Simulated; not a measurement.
# Relaxation around Zn on the Ga site in Ga₂O₃

Zn on the Ga site in Ga₂O₃, a crystal with space group C2/m: neutral, in a supercell of 120 atoms whose total spin moment was set to 1 μB. The atoms were relaxed with r²SCAN.

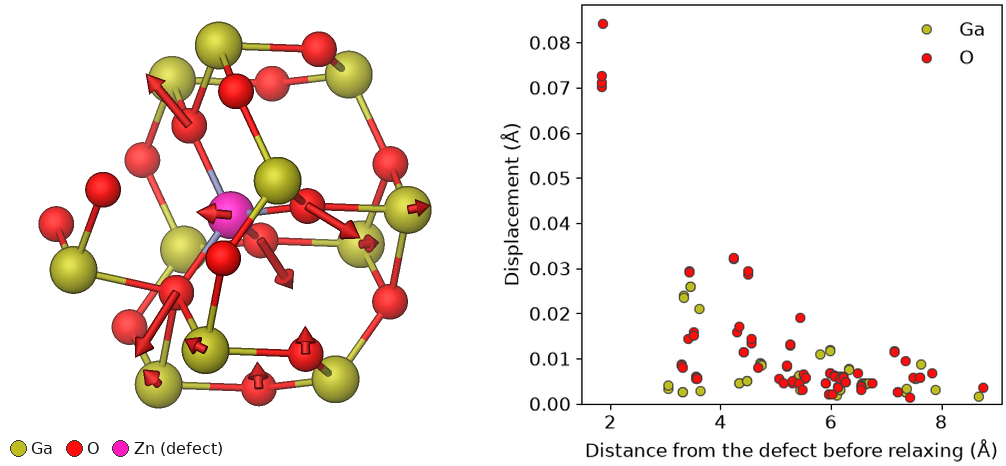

Left: the surroundings of the defect before relaxing, with arrows 18 times as long as the displacements. Right: how far each other atom moves.

The nearest neighbours of the Zn atom are four O. Their distance from it grows from 1.84 to 1.91 Å on average. The largest displacement of another atom is 0.08 Å; beyond 4.6 Å, half the shortest distance between a defect and its periodic image, no atom moves by more than 0.02 Å.

Measured cost: 37 s on 1 × NVIDIA H100 80GB HBM3 with 6 threads of AMD EPYC 7R13 (Zen 3), shared host (relaxation of atoms, r2SCAN, spin-polarised, ZnGa47O72, 120 atoms, k-mesh 1×1×1, cutoff 500 eV).
